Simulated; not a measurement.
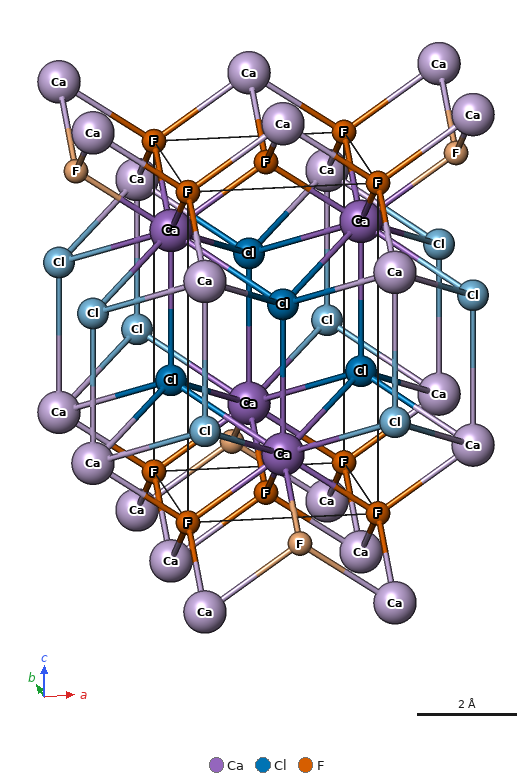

Figure 1. The structure as given in the input (ball-and-stick view of the cell of the calculation, seen slightly off an axis; neighbours outside the cell are drawn fainter). An atom can appear more than once, as a periodic image.

## CaClF: single-point calculation

The run: single-point calculation of CaClF (P4/nmm, 6 atoms in the cell). Method and program: DFT, PBE, plane waves, PAW, no spin polarisation.

The structure derives from an entry of the Crystallography Open Database. The geometry comes from this level: r2SCAN (a point of a series of volumes). It belongs to a series of runs on one base structure; here: volume +4%.

Input file
```yaml
crystal:
  lattice:
    - [3.9180108569, 0.0, 0.0]
    - [0.0, 3.9180108569, 0.0]
    - [0.0, 0.0, 6.9631289319]
  atoms:
    - { symbol: Ca, position: [0.5, 0.0, 0.1932088947] }
    - { symbol: Ca, position: [0.0, 0.5, 0.8067911053] }
    - { symbol: Cl, position: [0.5, 0.0, 0.6465637766] }
    - { symbol: Cl, position: [0.0, 0.5, 0.3534362234] }
    - { symbol: F, position: [0.0, 0.0, 0.0] }
    - { symbol: F, position: [0.5, 0.5, 0.0] }
kpoints:
  mp_grid: { grid: [4, 4, 2] }
hamiltonian:
  xc: pbe
scf:
  occupations: { method: fermi_dirac, width: 0.02 }
  n_extra_bands: 5
output:
  forces: true
  stress: true
  eigenvalues: true
basis:
  ecutwfc: 260
```

Run as:
```bash
dft run input.yaml --threads 2 --pin off --max-ram 3686MiB --backend cpu --events-out ev --progress --plain --runs-dir out
```

Output
```
Warning: basis.ecutwfc = 260 eV is below the records' recommended 420 eV, and the density's cutoff is lower with it unless basis.ecutrho_ratio is high enough to keep the records' density cutoff: compare with a run at a higher cutoff
scf.n_extra_bands = 5 over 24 filled bands (N_el = 48.0): the run solves 29 bands
Engine: dft, aarch64-unknown-linux-gnu
Pseudopotentials: kind: paw
Pseudopotential: Ca, paw, valence charge 10, recommended cutoff 420 eV (normal), Ca.paw
Pseudopotential: Cl, paw, valence charge 7, recommended cutoff 420 eV (normal), Cl.paw
Pseudopotential: F, paw, valence charge 7, recommended cutoff 420 eV (normal), F.paw
Functional definition: PBE
  parameter kappa = 0.804
  parameter beta = 0.06672455060314922
  exchange = pbe_x(kappa = kappa, mu = beta*pi^2/3)
  correlation = pbe_c(beta = beta)
Crystal: 6 atoms, lattice volume = 106.890 Å³
Basis set: ecut = 260 eV, 1035 PW (Γ), exchange–correlation on 48×48×80 points (8 copies of the dense FFT grid, shifted against one another)
Bands: 29, of which v1, the nominal top of the filled ones, is band 24 counted from 1 (23 counted from 0)
Symmetry: 16 space group operations
Space group: P4/nmm (ITA 129), of the structure as read, at distance tolerance 4.7e-5 Å
k-points: 12 of 32
Non-local potential: Ca, projectors of the file, l = 0: 3, l = 1: 2, l = 2: 2
Non-local potential: Cl, projectors of the file, l = 0: 2, l = 1: 2, l = 2: 2
Non-local potential: F, projectors of the file, l = 0: 2, l = 1: 2, l = 2: 1
PAW form: soft (Blöchl's): semilocal exchange-correlation on the pseudo side does not see the compensation charge
PAW one-centre angular grid: Ca, 110 points (default); XC on 64 Gauss nodes
PAW one-centre angular grid: Cl, 110 points (default); XC on 64 Gauss nodes
PAW one-centre angular grid: F, 110 points (default); XC on 64 Gauss nodes
Initial density: superposition of atomic densities (neutral atoms: chi_scale 0, normalization atom), corrected by the library's trained network
Initial wavefunctions: pseudopotential atomic-orbital guess
Functional: x = pbe(κ = 0.804, μ = 0.2195149727645171), c = pbe(β = 0.06672455060314922)
SCF iter   1: F=—  HF=-7418.389952 eV  |F-HF|=—  |Δ(HF+E_count)|=         —  Δρ=4.19e-2  dr2=5.21e-1  ethr=1.77e-3  ⟨swp⟩=9.1  Hψ=1877  notcnv=0
preconditioner: auto → Resta (q_TF=auto, 2.387 Å⁻¹)  ε∞=3.1  [insulator: Δε(μ)=5.646 eV  Ē_g=16.337 eV  σ=0.020 eV  W_gap=1.00  n_scr=20 (ndim 8)  ℏωp=23.8 eV  f_vac=0.000  D(μ)=0.00/eV (n_scr^D=0)  ε∞_Penn≈3.1]
SCF iter   2: F=—  HF=-7418.244534 eV  |F-HF|=—  |Δ(HF+E_count)|=   1.45e-1  Δρ=1.23e-2  dr2=5.93e-2  ethr=1.09e-3  ⟨swp⟩=2.1  Hψ=755  notcnv=0  defer=10
SCF iter   3: F=—  HF=-7418.243874 eV  |F-HF|=—  |Δ(HF+E_count)|=   6.60e-4  Δρ=6.78e-3  dr2=1.04e-2  ethr=1.23e-4  ⟨swp⟩=2.0  Hψ=528  notcnv=0  defer=12
SCF iter   4: F=—  HF=-7418.245579 eV  |F-HF|=—  |Δ(HF+E_count)|=   1.70e-3  Δρ=8.36e-4  dr2=1.45e-4  ethr=2.17e-5  ⟨swp⟩=2.0  Hψ=528  notcnv=0  defer=12
SCF iter   5: F=—  HF=-7418.245634 eV  |F-HF|=—  |Δ(HF+E_count)|=   5.52e-5  Δρ=6.57e-5  dr2=1.22e-6  ethr=3.03e-7  ⟨swp⟩=2.0  Hψ=459  notcnv=0  defer=12
SCF iter   6: F=—  HF=-7418.245940 eV  |F-HF|=—  |Δ(HF+E_count)|=   3.06e-4  Δρ=1.25e-5  dr2=1.22e-7  ethr=2.08e-10  ⟨swp⟩=10.2  Hψ=1788  notcnv=0
SCF iter   7: F=-7418.245940 eV  HF=-7418.245940 eV  |F-HF|=2.26e-10  |Δ(HF+E_count)|=   1.71e-7  Δρ=2.96e-6  dr2=7.37e-9  ethr=2.08e-10  ⟨swp⟩=4.7  Hψ=1166  notcnv=0
SCF 1 converged in 7 iterations: F = -7418.245940 eV  dr2 = 7.37e-9
  greatest PAW one-centre occupation: 0.994 electrons in one spin orbital (limit 2), on the Ca atom at site 1 (counted from 0), in its partial waves of l = 0
```

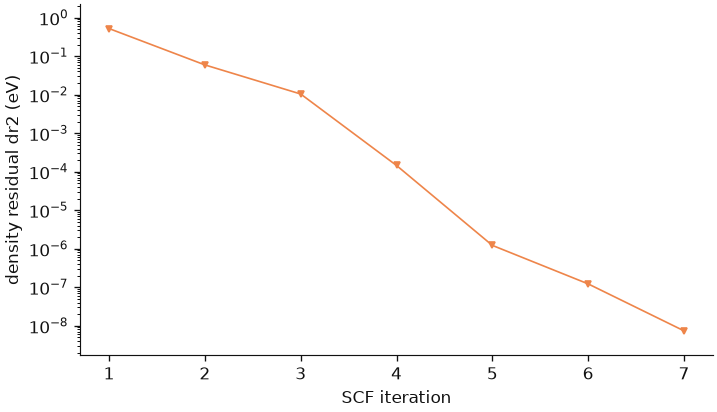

Figure 2. Convergence of the self-consistent field: density residual dr2 against the SCF iteration. The residual falls at every step.

```
SCF converged after 7 iterations
Free energy (F): -7418.245940 eV
Harris-Foulkes:  -7418.245940 eV  (|F-HF|=2.26e-10)
Internal energy: -7418.245940 eV  (E = F + TS)
E sigma→0 (E₀):  -7418.245940 eV
Fermi energy:    7.233008 eV
--- Per-component energies (eV) ---
  E_band       = -353.015070
  E_kinetic    = 1316.943038
  E_local      = -3319.033836  (includes V_loc(G=0)·N_el)
  E_nonlocal   = 308.305094
  E_hartree    = 1195.892171
  E_xc         = -657.966027
  E_vxc        = -803.553390  (∫ρ·V_xc dr)
  E_paw        = -3429.160717  (= ΣΔE_a)
  E_vpaw       = -247.480798  (= ΣTr[D̂ρ^β])
  E_aug_tail   = 0.021010  (compensation charges beyond the density's cutoff)
  E_ewald      = -2833.246674
  E_smearing   = -0.000000  (= −TS)
  E_closure    = -0.000000  (closes the sum)
  Σ components = -7418.245940   (vs F -7418.245940, Δ=0.00e0)
--- Forces (eV/Å), atoms counted from 1 ---
  atom   1  Ca    -0.00000000     0.00000000     0.03059187
  atom   2  Ca     0.00000000     0.00000000    -0.03059187
  atom   3  Cl    -0.00000000     0.00000000    -0.02270798
  atom   4  Cl    -0.00000000     0.00000000     0.02270798
  atom   5  F      0.00000000     0.00000000    -0.00000000
  atom   6  F     -0.00000000     0.00000000     0.00000000
  max |Σ_I F_I| component: 6.94e-18 eV/Å
--- Stress (GPa, compression-positive) ---
       -0.343835       0.000000      -0.000000
        0.000000      -0.343835      -0.000000
       -0.000000      -0.000000       0.280354
  P = ⅓ Tr σ = -0.1358 GPa (-1.358 kbar)
--- Band table (eV; the first three rows and the last of 12) ---
  k-point 0: bands = ["-33.8195", "-33.8012", "-17.5789", "-16.8625", "-14.7838", "-14.7838", "-14.7529", "-14.7328", "-14.7328", "-14.4585", "-8.5340", "-7.9994", "0.9290", "0.9290", "0.9793", "1.5479", "2.3523", "2.3523", "2.8479", "3.4183", "3.4183", "4.3473", "4.3473", "4.3643", "10.0687", "10.4856", "10.9136", "11.3765", "11.5646"]
  k-point 1: bands = ["-33.8198", "-33.7976", "-17.5787", "-16.8492", "-14.7753", "-14.7753", "-14.7704", "-14.7345", "-14.7345", "-14.4298", "-8.5579", "-7.9694", "0.8456", "1.0077", "1.0077", "1.5923", "2.3442", "2.3442", "3.3731", "3.4960", "3.4960", "3.7719", "4.3216", "4.3216", "10.5529", "10.9796", "11.4569", "11.4925", "11.5908"]
  k-point 2: bands = ["-33.8124", "-33.7992", "-17.5265", "-17.0348", "-14.7854", "-14.7683", "-14.7543", "-14.7307", "-14.6846", "-14.4265", "-8.3953", "-7.9976", "0.9898", "1.1469", "1.1794", "1.4527", "2.0491", "2.1585", "2.9752", "3.0606", "3.5289", "3.8818", "4.1876", "4.3500", "10.9341", "11.1519", "11.2599", "11.5351", "11.6902"]
  k-point 11: bands = ["-33.7965", "-33.7965", "-17.4218", "-17.4218", "-14.8088", "-14.8088", "-14.7983", "-14.7983", "-14.3914", "-14.3914", "-8.0797", "-8.0797", "0.6079", "0.6079", "1.4541", "1.4541", "2.4409", "2.4409", "2.5028", "2.5028", "3.6311", "3.6311", "3.7424", "3.7424", "11.8624", "11.8624", "11.9547", "11.9547", "12.2226"]
```

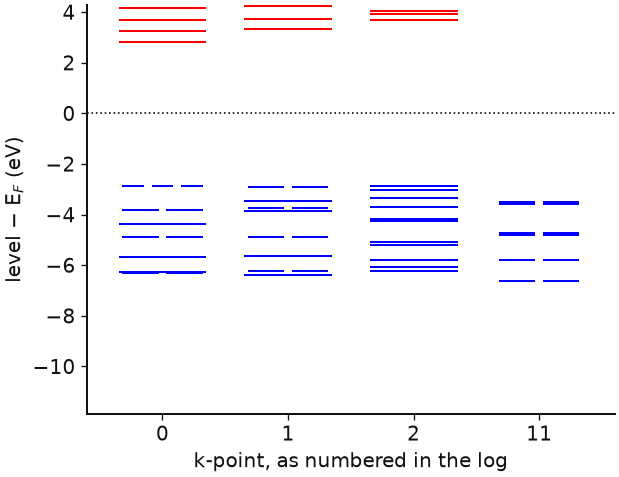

Figure 3. Kohn–Sham levels near the Fermi level (dotted) at the few k-points that the log prints; levels within 0.02 eV of each other stand side by side. Among these points the highest filled and lowest empty levels are 5.70 eV apart, which is the gap on the mesh.

Summary

| quantity | value |
| --- | --- |
| outcome | converged |
| space group (tolerance 0.01 Å) | P4/nmm (129) |
| electrons treated | 48 |
| free energy | −7418.2459 eV |
| Fermi energy | 7.233 eV |
| gap on the k-point mesh | 5.70 eV |
| pressure | −0.14 GPa |
| largest force (length of the vector) | 0.031 eV/Å |
| hardware | 2 threads of Arm Neoverse V1, 24 GiB of memory available, shared host |
| wall time | 0.98 s (CPU time 1.8 s) |
| peak memory | 0.29 GiB |

Warnings of the run: the cutoff is below the recommended one.
